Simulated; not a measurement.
## Electronic structure of Sr2HfO4 in real space

Input file:

```
crystal:
  lattice:
    - [-2.0632784196, 2.0632784196, 6.403936611]
    - [2.0632784196, -2.0632784196, 6.403936611]
    - [2.0632784196, 2.0632784196, -6.403936611]
  atoms:
    - { symbol: Sr, position: [0.6477295484, 0.6477295484, 0.0] }
    - { symbol: Sr, position: [0.3522704516, 0.3522704516, 0.0] }
    - { symbol: Hf, position: [0.0, 0.0, 0.0] }
    - { symbol: O, position: [0.5, 0.0, 0.5] }
    - { symbol: O, position: [0.0, 0.5, 0.5] }
    - { symbol: O, position: [0.835291953, 0.835291953, 0.0] }
    - { symbol: O, position: [0.164708047, 0.164708047, 0.0] }
basis:
  ecutwfc: 420
kpoints:
  mp_grid: { grid: [8, 8, 8] }
hamiltonian:
  xc: pbe
scf:
  occupations: { method: fixed }
output:
  forces: true
  stress: true
  eigenvalues: true
  write_density: true
  write_potential: true
  elf: true
  volumetric_format: npy
relax:
  adjacent_minimum: "off"
  f_tol: 0.001
  max_steps: 60
  cell: { stress_tol: 0.01 }
```

Command:

```sh
dft run input.yaml --threads 1 --pin off --max-ram 2560MiB --backend cpu --events-out ev --progress --plain --runs-dir out
```

Below, planes, directions and counts refer to the conventional cell (a = 4.13 Å, b = 4.13 Å, c = 12.81 Å, α = 90.00°, β = 90.00°, γ = 90.00°).

Space group I4/mmm; a structure generated by program, which may or may not match a known phase.

These are results of an electronic-structure code, DFT PBE, scalar-relativistic, plane waves, PAW, not measurements.

In a PAW calculation such maps are meaningful between the atoms, not at the nuclei.

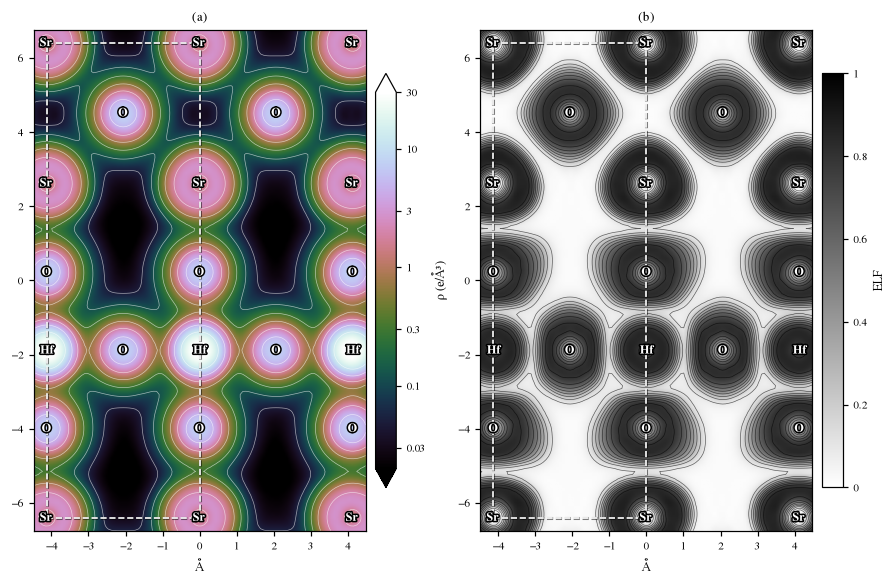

Figure 1. (a) valence pseudo-density; (b) ELF on the (100) plane of the conventional cell.

What does the map show?

- Atoms in the plane: Sr, Hf and O.
- Hf–O (2.06 Å): the density is about 0.81 e/Å³ at the midpoint; the ELF peaks at about 0.85 in the valence shell of O, 0.6 Å from its nucleus, and drops to about 0.15 between the two atoms; no shared electron pair shows on this line.
- Sr–O (2.40 Å): the density is about 0.33 e/Å³ at the midpoint; the ELF peaks at about 0.85 in the valence shell of O, 0.6 Å from its nucleus, and drops to about 0.10 between the two atoms; a closed-shell, largely ionic contact.
- Hf–O (2.11 Å): ρ at the midpoint is about 0.73 e/Å³; the ELF peaks at about 0.85 in the valence shell of O, 0.6 Å from its nucleus, and drops to about 0.20 between the two atoms: no localised pair shows between them.
- Between the atoms the lowest density in this plane is 0.02 e/Å³.
- The features right at Sr and Hf lie inside the PAW spheres, where the map follows smoothed inner orbitals and isn't to be read closely.

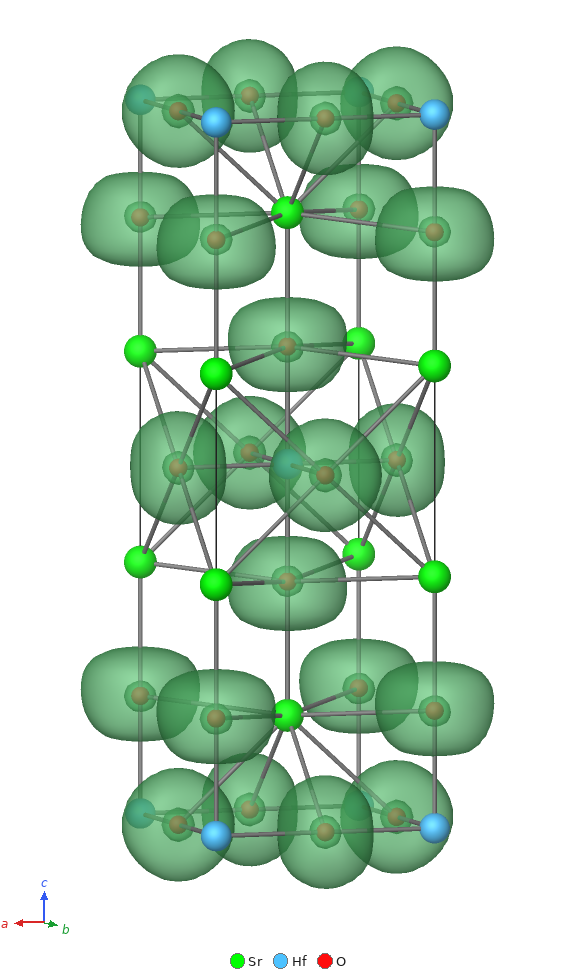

Figure 2. Isosurface of the ELF at 0.6 (green), seen at an oblique angle. Core shells and regions of very low density are left out. Sticks mark near contacts.

What do the ELF domains correspond to?

The ELF exceeds this value in eight regions wrapped around O (the valence shell of each), counted in one cell of 14 atoms. Any copies at cell faces, edges or corners count once.

Does the calculation give a band gap?

It is gapped, with a Kohn–Sham gap of 3.7 eV on the k-point mesh (the band edges may lie off the mesh, which would make the gap smaller).

Time and hardware: the PBE cell relaxation behind this (7 atoms in its input) took 2.7 min (wall time) on one thread of Arm Neoverse V1, with a peak memory of 0.51 GiB. The host was shared, and the program was a development build.
